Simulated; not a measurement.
Run report: MgBSiH3, single-point calculation

System: MgBSiH3, SMILES [BH]1[Mg][SiH2]1.
Method: RKS r2SCAN-D4/def2-TZVPP.

The geometry is a minimum found at another level. The geometry comes from this level: PBE0-D4/def2-TZVP.

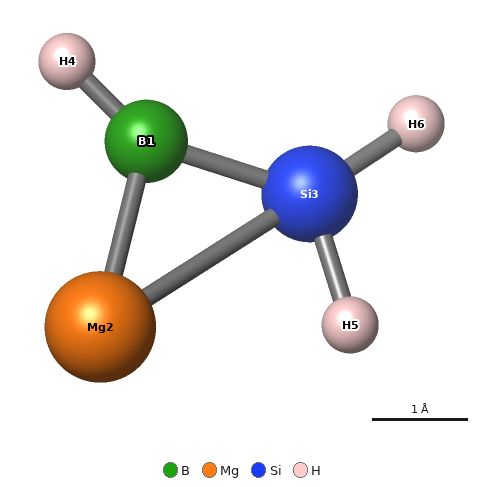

**Figure 1.** The input geometry (ball-and-stick view, seen at a tilt; atoms are numbered from 1 in the order of the input). Sticks mark near contacts. Bond lengths as drawn: B–H 1.19 Å, B–Mg 2.21 Å, B–Si 1.84 Å, H–Si 1.49 Å and Mg–Si 2.89 Å.

### The input
```yaml
crystal:
  periodic: [false, false, false]
  atoms:
    - {symbol: B, position_ang: [-0.850468, -0.552142, -0.325842]}
    - {symbol: Mg, position_ang: [0.739752, -2.060013, -0.021461]}
    - {symbol: Si, position_ang: [0.292638, 0.791138, 0.186299]}
    - {symbol: H, position_ang: [-1.924348, -0.905647, -0.684244]}
    - {symbol: H, position_ang: [1.701745, 0.469706, 0.560930]}
    - {symbol: H, position_ang: [0.040682, 2.256958, 0.284317]}
basis:
  gaussian: {orbitals: def2-TZVPP}
hamiltonian: {xc: r2scan, dispersion: d4}
```

Hardware: 2 threads of Arm Neoverse V1, 95 GiB of memory available, shared host.

Launched with:
```bash
dft run in.yaml --threads 2 --pin off --events-out ev --progress --plain --max-ram 4352MiB
```

### The program's output
```
Functional definition: r2SCAN
  name "r2SCAN"
  cite "Furness, Kaplan, Ning, Perdew & Sun, J. Phys. Chem. Lett. 11, 8208 (2020) doi:10.1021/acs.jpclett.0c02405"
  cite "Furness, Kaplan, Ning, Perdew & Sun, J. Phys. Chem. Lett. 11, 9248 (2020) doi:10.1021/acs.jpclett.0c03077"
  parent r2scan
  parameter k0 = 0.174
  parameter k1 = 0.065
  parameter a1 = 4.9479
  exchange = r2scan_x(k0 = k0, k1 = k1, a1 = a1)
  correlation = r2scan_c
922 factors; their error is unknown
mean field evaluation 1: about -14029.5114 eV, gradient 5.8e1 eV
mean field evaluation 2: about -13935.0171 eV, gradient 1.2e2 eV
mean field evaluation 4: about -14039.9138 eV, gradient 2.4e1 eV
mean field evaluation 8: about -14042.9126 eV, gradient 1.4e-1 eV
mean field evaluation 16: about -14042.8887 eV, gradient 7.0e-4 eV
mean field -14042.88870295 eV, -516.0666412216 hartree, gradient 3.8e-5 eV, S^2 0.000000; 1 other end points of the search recorded, 0 dependent functions left out
reference -14042.88871622 eV, -516.0666417092 hartree; 17, 17 occupied and 130, 130 virtual orbitals, 922 factors
Total energy: -14042.91406126 eV, -516.0675731222 hartree
```

### Key numbers

| quantity | value |
| --- | --- |
| outcome | converged |
| total energy | −14042.9141 eV |
| mean-field energy | −14042.8887 eV |
| dispersion energy | −0.0253 eV |
| SCF solution under orbital rotations | stable |
| wall time | 4.1 s (CPU time 7.7 s) |
| peak memory | 0.18 GiB |
